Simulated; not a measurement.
# AlH (triplet): PBE, BLYP, r2SCAN, PBE0, B3LYP, wB97X-V, wB97M-V over vertical spin and charge gaps, cc-pVQZ, part 2 of 3

Gaussian basis; cc-pVQZ, all electrons in the functionals. The steps go on from the part before.

**14. r2SCAN, charge 1, quartet**

The input, in.yaml:

```yaml
crystal:
  periodic: [false, false, false]
  atoms:
    - {symbol: Al, position_ang: [0.000000, 0.000000, 0.000000]}
    - {symbol: H, position_ang: [0.000000, 0.000000, 1.604550]}
basis:
  gaussian: {orbitals: cc-pVQZ}
total_charge: 1
magnetization: {spin_polarized: true, initial_magnetization: 3}
hamiltonian: {xc: {name: r2SCAN}}
output: {forces: true}
```

Command:

```sh
> dft run in.yaml --threads 1 --pin off --events-out ev --progress --plain --max-ram 2393MiB
```

The program printed (excerpt; [...] marks lines left out):

```text
Functional definition: r2SCAN
  name "r2SCAN"
  cite "Furness, Kaplan, Ning, Perdew & Sun, J. Phys. Chem. Lett. 11, 8208 (2020) doi:10.1021/acs.jpclett.0c02405"
  cite "Furness, Kaplan, Ning, Perdew & Sun, J. Phys. Chem. Lett. 11, 9248 (2020) doi:10.1021/acs.jpclett.0c03077"
  parent r2scan
[...]
355 factors; their error is unknown
[...]
mean field -6597.05495530 eV, -242.4372979630 hartree, gradient 1.5e-5 eV, S^2 3.750054; 1 other end points of the search recorded, 0 dependent functions left out
[...]
reference -6597.05497347 eV, -242.4372986306 hartree; 8, 5 occupied and 81, 84 virtual orbitals, 355 factors
Total energy: -6597.05497347 eV, -242.4372986306 hartree
Atom 0 at     0.000000     0.000000     0.000000 Å, force    -0.000000    -0.000000    -3.629470 eV/Å
Atom 1 at     0.000000     0.000000     1.604550 Å, force     0.000000    -0.000000     3.629470 eV/Å
Dipole moment:    -0.000000    -0.000000     0.302123 e Å
```

It took 4.9 s on 1 thread of Intel Xeon at 2.50GHz, shared host.

From the report: ⟨S²⟩ of the determinant 3.750 (pure quartet: 3.75).

From charge 0, triplet: +12.407 eV.

**15. PBE0, charge 0, triplet**

The input, in.yaml:

```yaml
crystal:
  periodic: [false, false, false]
  atoms:
    - {symbol: Al, position_ang: [0.000000, 0.000000, 0.000000]}
    - {symbol: H, position_ang: [0.000000, 0.000000, 1.604550]}
basis:
  gaussian: {orbitals: cc-pVQZ}
magnetization: {spin_polarized: true, initial_magnetization: 2}
hamiltonian: {xc: {name: PBE0}}
output: {orbitals: {seedname: orbitals}}
```

Launched as before.

The program printed (excerpt; [...] marks lines left out):

```text
Functional definition: PBE0
  name "PBE0"
  cite "Adamo & Barone, J. Chem. Phys. 110, 6158 (1999) doi:10.1063/1.478522"
  cite "Perdew, Burke & Ernzerhof, Phys. Rev. Lett. 77, 3865 (1996) doi:10.1103/PhysRevLett.77.3865"
  parent pbe
[...]
385 factors; their error is unknown
[...]
mean field -6607.05877400 eV, -242.8049315192 hartree, gradient 1.7e-5 eV, S^2 2.003733; 1 other end points of the search recorded, 0 dependent functions left out
reference -6607.05880480 eV, -242.8049326510 hartree; 8, 6 occupied and 81, 83 virtual orbitals, 385 factors
Total energy: -6607.05880480 eV, -242.8049326510 hartree
```

Wall time 2.9 s (1 thread of Intel Xeon at 2.50GHz, shared host).

From the report: ⟨S²⟩ of the determinant 2.004 (pure triplet: 2.00).

**16. PBE0, charge 0, singlet**

Changes to in.yaml since step 15:

```diff
@@ -7,3 +7,3 @@
   gaussian: {orbitals: cc-pVQZ}
-magnetization: {spin_polarized: true, initial_magnetization: 2}
+magnetization: {spin_polarized: true, initial_magnetization: 0}
 hamiltonian: {xc: {name: PBE0}}
```

Launched as before.

The program printed (excerpt; [...] marks lines left out):

```text
Functional definition: PBE0
  name "PBE0"
  cite "Adamo & Barone, J. Chem. Phys. 110, 6158 (1999) doi:10.1063/1.478522"
  cite "Perdew, Burke & Ernzerhof, Phys. Rev. Lett. 77, 3865 (1996) doi:10.1103/PhysRevLett.77.3865"
  parent pbe
[...]
385 factors; their error is unknown
[...]
mean field -6608.69254473 eV, -242.8649714861 hartree, gradient 6.0e-6 eV, S^2 0.000000; 1 other end points of the search recorded, 0 dependent functions left out
reference -6608.69257086 eV, -242.8649724463 hartree; 7, 7 occupied and 82, 82 virtual orbitals, 385 factors
Total energy: -6608.69257086 eV, -242.8649724463 hartree
```

Wall time 3.9 s (1 thread of Intel Xeon at 2.50GHz, shared host).

From the report: ⟨S²⟩ of the determinant 0.000 (pure singlet: 0.00).

From charge 0, triplet: -1.634 eV.

**17. PBE0, charge 0, quintet**

Changes to in.yaml since step 16:

```diff
@@ -7,3 +7,3 @@
   gaussian: {orbitals: cc-pVQZ}
-magnetization: {spin_polarized: true, initial_magnetization: 0}
+magnetization: {spin_polarized: true, initial_magnetization: 4}
 hamiltonian: {xc: {name: PBE0}}
```

Same command.

The program printed (excerpt; [...] marks lines left out):

```text
Functional definition: PBE0
  name "PBE0"
  cite "Adamo & Barone, J. Chem. Phys. 110, 6158 (1999) doi:10.1063/1.478522"
  cite "Perdew, Burke & Ernzerhof, Phys. Rev. Lett. 77, 3865 (1996) doi:10.1103/PhysRevLett.77.3865"
  parent pbe
[...]
385 factors; their error is unknown
[...]
mean field -6601.64251889 eV, -242.6058878153 hartree, gradient 2.2e-5 eV, S^2 6.000006; 0 other end points of the search recorded, 0 dependent functions left out
reference -6601.64254942 eV, -242.6058889372 hartree; 9, 5 occupied and 80, 84 virtual orbitals, 385 factors
Total energy: -6601.64254942 eV, -242.6058889372 hartree
```

Wall time 2.4 s (1 thread of Intel Xeon at 2.50GHz, shared host).

From the report: ⟨S²⟩ of the determinant 6.000 (pure quintet: 6.00).

From charge 0, triplet: +5.416 eV.

**18. PBE0, charge 1, doublet**

The input, in.yaml:

```yaml
crystal:
  periodic: [false, false, false]
  atoms:
    - {symbol: Al, position_ang: [0.000000, 0.000000, 0.000000]}
    - {symbol: H, position_ang: [0.000000, 0.000000, 1.604550]}
basis:
  gaussian: {orbitals: cc-pVQZ}
total_charge: 1
magnetization: {spin_polarized: true, initial_magnetization: 1}
hamiltonian: {xc: {name: PBE0}}
output: {forces: true, orbitals: {seedname: orbitals}}
```

Launched as before.

The program printed (excerpt; [...] marks lines left out):

```text
Functional definition: PBE0
  name "PBE0"
  cite "Adamo & Barone, J. Chem. Phys. 110, 6158 (1999) doi:10.1063/1.478522"
  cite "Perdew, Burke & Ernzerhof, Phys. Rev. Lett. 77, 3865 (1996) doi:10.1103/PhysRevLett.77.3865"
  parent pbe
[...]
385 factors; their error is unknown
[...]
mean field -6600.59380418 eV, -242.5673482604 hartree, gradient 7.7e-5 eV, S^2 0.759003; 0 other end points of the search recorded, 0 dependent functions left out
[...]
reference -6600.59383217 eV, -242.5673492892 hartree; 7, 6 occupied and 82, 83 virtual orbitals, 385 factors
Total energy: -6600.59383217 eV, -242.5673492892 hartree
Atom 0 at     0.000000     0.000000     0.000000 Å, force    -0.000000    -0.000000    -0.121768 eV/Å
Atom 1 at     0.000000     0.000000     1.604550 Å, force     0.000000     0.000000     0.121768 eV/Å
Dipole moment:    -0.000000    -0.000000    -0.128115 e Å
```

Wall time 2.7 s (1 thread of Intel Xeon at 2.50GHz, shared host).

From the report: ⟨S²⟩ of the determinant 0.759 (pure doublet: 0.75).

From charge 0, triplet: +6.465 eV.

The fields below are evaluated on a grid from the run's orbitals.

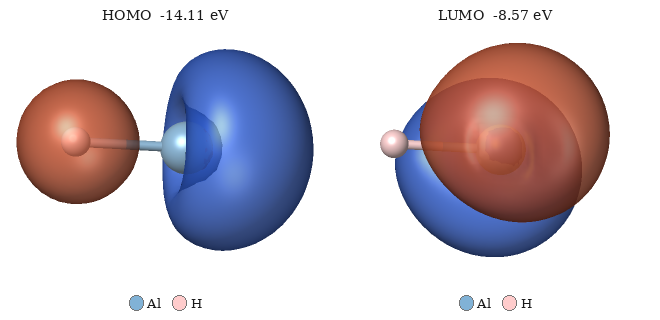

PBE0/cc-pVQZ orbitals (alpha spin) near the gap, drawn at the value that encloses 70 % of each; the two colours are the two signs.

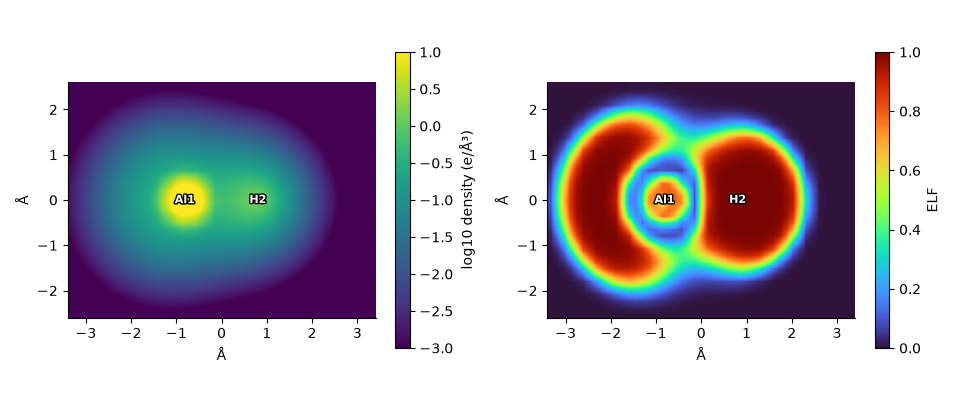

Density (left) and ELF (right) in a plane through or near 2 of the atoms.

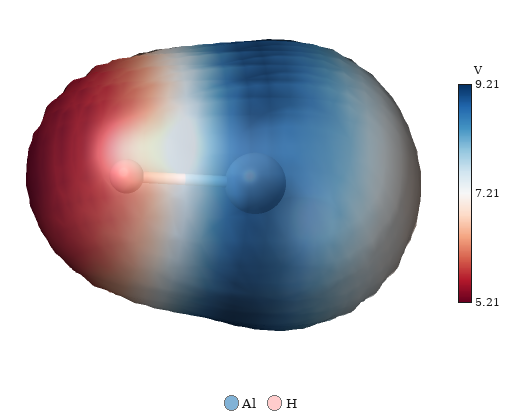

Electrostatic potential on the surface of density 0.002 e/bohr³; red is low, blue high. It runs from 5.21 to 9.21 V.

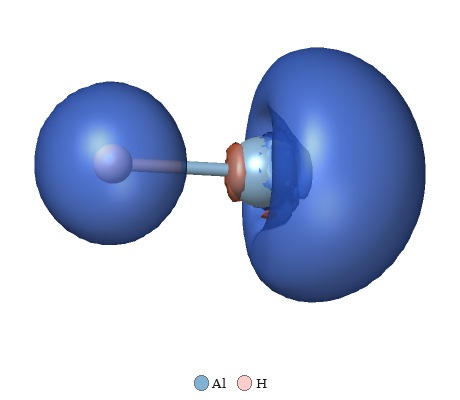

Spin density at ±0.03 e/Å³ (alpha excess blue, beta excess red).

**19. PBE0, charge 1, quartet**

Changes to in.yaml since step 18:

```diff
@@ -8,3 +8,3 @@
 total_charge: 1
-magnetization: {spin_polarized: true, initial_magnetization: 1}
+magnetization: {spin_polarized: true, initial_magnetization: 3}
 hamiltonian: {xc: {name: PBE0}}
```

Same command.

The program printed (excerpt; [...] marks lines left out):

```text
Functional definition: PBE0
  name "PBE0"
  cite "Adamo & Barone, J. Chem. Phys. 110, 6158 (1999) doi:10.1063/1.478522"
  cite "Perdew, Burke & Ernzerhof, Phys. Rev. Lett. 77, 3865 (1996) doi:10.1103/PhysRevLett.77.3865"
  parent pbe
[...]
385 factors; their error is unknown
[...]
mean field -6594.54184757 eV, -242.3449429574 hartree, gradient 4.1e-6 eV, S^2 3.750013; 0 other end points of the search recorded, 0 dependent functions left out
[...]
reference -6594.54188375 eV, -242.3449442869 hartree; 8, 5 occupied and 81, 84 virtual orbitals, 385 factors
Total energy: -6594.54188375 eV, -242.3449442869 hartree
Atom 0 at     0.000000     0.000000     0.000000 Å, force     0.000000    -0.000000    -3.709927 eV/Å
Atom 1 at     0.000000     0.000000     1.604550 Å, force     0.000000     0.000000     3.709927 eV/Å
Dipole moment:    -0.000000    -0.000000     0.300706 e Å
```

It took 2.8 s on 1 thread of Intel Xeon at 2.50GHz, shared host.

From the report: ⟨S²⟩ of the determinant 3.750 (pure quartet: 3.75).

From charge 0, triplet: +12.517 eV.

**20. B3LYP, charge 0, triplet**

The input, in.yaml:

```yaml
crystal:
  periodic: [false, false, false]
  atoms:
    - {symbol: Al, position_ang: [0.000000, 0.000000, 0.000000]}
    - {symbol: H, position_ang: [0.000000, 0.000000, 1.604550]}
basis:
  gaussian: {orbitals: cc-pVQZ}
magnetization: {spin_polarized: true, initial_magnetization: 2}
hamiltonian: {xc: {name: B3LYP}}
```

The command is unchanged.

The program printed (excerpt; [...] marks lines left out):

```text
Functional definition: B3LYP
  name "B3LYP"
  cite "Stephens, Devlin, Chabalowski & Frisch, J. Phys. Chem. 98, 11623 (1994) doi:10.1021/j100096a001"
  cite "Becke, Phys. Rev. A 38, 3098 (1988) doi:10.1103/PhysRevA.38.3098"
  cite "Lee, Yang & Parr, Phys. Rev. B 37, 785 (1988) doi:10.1103/PhysRevB.37.785"
  cite "Vosko, Wilk & Nusair, Can. J. Phys. 58, 1200 (1980) doi:10.1139/p80-159"
[...]
380 factors; their error is unknown
[...]
a density is far from that of the atoms, so the factors are made again for it
524 factors; integrals over basis functions are off by at most 1.2e-3 eV
mean field -6610.80218891 eV, -242.9424994798 hartree, gradient 1.7e-5 eV, S^2 2.003867; 0 other end points of the search recorded, 0 dependent functions left out
reference -6610.80237210 eV, -242.9425062118 hartree; 8, 6 occupied and 81, 83 virtual orbitals, 524 factors
Total energy: -6610.80237210 eV, -242.9425062118 hartree
```

Run time: 5.5 s. Hardware: 1 thread of Intel Xeon at 2.50GHz, shared host.

From the report: ⟨S²⟩ of the determinant 2.004 (pure triplet: 2.00).

**21. B3LYP, charge 0, singlet**

Changes to in.yaml since step 20:

```diff
@@ -7,3 +7,3 @@
   gaussian: {orbitals: cc-pVQZ}
-magnetization: {spin_polarized: true, initial_magnetization: 2}
+magnetization: {spin_polarized: true, initial_magnetization: 0}
 hamiltonian: {xc: {name: B3LYP}}
```

Launched as before.

The program printed (excerpt; [...] marks lines left out):

```text
Functional definition: B3LYP
  name "B3LYP"
  cite "Stephens, Devlin, Chabalowski & Frisch, J. Phys. Chem. 98, 11623 (1994) doi:10.1021/j100096a001"
  cite "Becke, Phys. Rev. A 38, 3098 (1988) doi:10.1103/PhysRevA.38.3098"
  cite "Lee, Yang & Parr, Phys. Rev. B 37, 785 (1988) doi:10.1103/PhysRevB.37.785"
  cite "Vosko, Wilk & Nusair, Can. J. Phys. 58, 1200 (1980) doi:10.1139/p80-159"
[...]
380 factors; their error is unknown
[...]
a density is far from that of the atoms, so the factors are made again for it
524 factors; integrals over basis functions are off by at most 1.2e-3 eV
[...]
mean field -6612.67032752 eV, -243.0111523075 hartree, gradient 7.1e-6 eV, S^2 0.000000; 0 other end points of the search recorded, 0 dependent functions left out
reference -6612.67051354 eV, -243.0111591436 hartree; 7, 7 occupied and 82, 82 virtual orbitals, 524 factors
Total energy: -6612.67051354 eV, -243.0111591436 hartree
```

It took 5.5 s on 1 thread of Intel Xeon at 2.50GHz, shared host.

From the report: ⟨S²⟩ of the determinant 0.000 (pure singlet: 0.00).

From charge 0, triplet: -1.868 eV.

**22. B3LYP, charge 0, quintet**

Changes to in.yaml since step 21:

```diff
@@ -7,3 +7,3 @@
   gaussian: {orbitals: cc-pVQZ}
-magnetization: {spin_polarized: true, initial_magnetization: 0}
+magnetization: {spin_polarized: true, initial_magnetization: 4}
 hamiltonian: {xc: {name: B3LYP}}
```

The command is unchanged.

The program printed (excerpt; [...] marks lines left out):

```text
Functional definition: B3LYP
  name "B3LYP"
  cite "Stephens, Devlin, Chabalowski & Frisch, J. Phys. Chem. 98, 11623 (1994) doi:10.1021/j100096a001"
  cite "Becke, Phys. Rev. A 38, 3098 (1988) doi:10.1103/PhysRevA.38.3098"
  cite "Lee, Yang & Parr, Phys. Rev. B 37, 785 (1988) doi:10.1103/PhysRevB.37.785"
  cite "Vosko, Wilk & Nusair, Can. J. Phys. 58, 1200 (1980) doi:10.1139/p80-159"
[...]
380 factors; their error is unknown
[...]
a density is far from that of the atoms, so the factors are made again for it
524 factors; integrals over basis functions are off by at most 1.2e-3 eV
[...]
mean field -6604.95039059 eV, -242.7274498581 hartree, gradient 7.3e-6 eV, S^2 6.000006; 0 other end points of the search recorded, 0 dependent functions left out
reference -6604.95061233 eV, -242.7274580066 hartree; 9, 5 occupied and 80, 84 virtual orbitals, 524 factors
Total energy: -6604.95061233 eV, -242.7274580066 hartree
```

Wall time 4.8 s (1 thread of Intel Xeon at 2.50GHz, shared host).

From the report: ⟨S²⟩ of the determinant 6.000 (pure quintet: 6.00).

From charge 0, triplet: +5.852 eV.

**23. B3LYP, charge 1, doublet**

Changes to in.yaml since step 22:

```diff
@@ -7,3 +7,4 @@
   gaussian: {orbitals: cc-pVQZ}
-magnetization: {spin_polarized: true, initial_magnetization: 4}
+total_charge: 1
+magnetization: {spin_polarized: true, initial_magnetization: 1}
 hamiltonian: {xc: {name: B3LYP}}
```

Same command.

The program printed (excerpt; [...] marks lines left out):

```text
Functional definition: B3LYP
  name "B3LYP"
  cite "Stephens, Devlin, Chabalowski & Frisch, J. Phys. Chem. 98, 11623 (1994) doi:10.1021/j100096a001"
  cite "Becke, Phys. Rev. A 38, 3098 (1988) doi:10.1103/PhysRevA.38.3098"
  cite "Lee, Yang & Parr, Phys. Rev. B 37, 785 (1988) doi:10.1103/PhysRevB.37.785"
  cite "Vosko, Wilk & Nusair, Can. J. Phys. 58, 1200 (1980) doi:10.1139/p80-159"
[...]
380 factors; their error is unknown
[...]
a density is far from that of the atoms, so the factors are made again for it
524 factors; integrals over basis functions are off by at most 1.2e-3 eV
[...]
mean field -6604.45156368 eV, -242.7091183071 hartree, gradient 1.2e-5 eV, S^2 0.757888; 0 other end points of the search recorded, 0 dependent functions left out
reference -6604.45174898 eV, -242.7091251170 hartree; 7, 6 occupied and 82, 83 virtual orbitals, 524 factors
Total energy: -6604.45174898 eV, -242.7091251170 hartree
```

It took 4.8 s on 1 thread of Intel Xeon at 2.50GHz, shared host.

From the report: ⟨S²⟩ of the determinant 0.758 (pure doublet: 0.75).

From charge 0, triplet: +6.351 eV.

**24. B3LYP, charge 1, quartet**

Changes to in.yaml since step 23:

```diff
@@ -8,3 +8,3 @@
 total_charge: 1
-magnetization: {spin_polarized: true, initial_magnetization: 1}
+magnetization: {spin_polarized: true, initial_magnetization: 3}
 hamiltonian: {xc: {name: B3LYP}}
```

Same command.

The program printed (excerpt; [...] marks lines left out):

```text
Functional definition: B3LYP
  name "B3LYP"
  cite "Stephens, Devlin, Chabalowski & Frisch, J. Phys. Chem. 98, 11623 (1994) doi:10.1021/j100096a001"
  cite "Becke, Phys. Rev. A 38, 3098 (1988) doi:10.1103/PhysRevA.38.3098"
  cite "Lee, Yang & Parr, Phys. Rev. B 37, 785 (1988) doi:10.1103/PhysRevB.37.785"
  cite "Vosko, Wilk & Nusair, Can. J. Phys. 58, 1200 (1980) doi:10.1139/p80-159"
[...]
380 factors; their error is unknown
[...]
a density is far from that of the atoms, so the factors are made again for it
524 factors; integrals over basis functions are off by at most 1.2e-3 eV
mean field -6598.01261919 eV, -242.4724914617 hartree, gradient 1.0e-5 eV, S^2 3.750008; 0 other end points of the search recorded, 0 dependent functions left out
reference -6598.01284843 eV, -242.4724998861 hartree; 8, 5 occupied and 81, 84 virtual orbitals, 524 factors
Total energy: -6598.01284843 eV, -242.4724998861 hartree
```

It took 6.5 s on 1 thread of Intel Xeon at 2.50GHz, shared host.

From the report: ⟨S²⟩ of the determinant 3.750 (pure quartet: 3.75).

From charge 0, triplet: +12.790 eV.

(Part 2 of 3 ends here.)
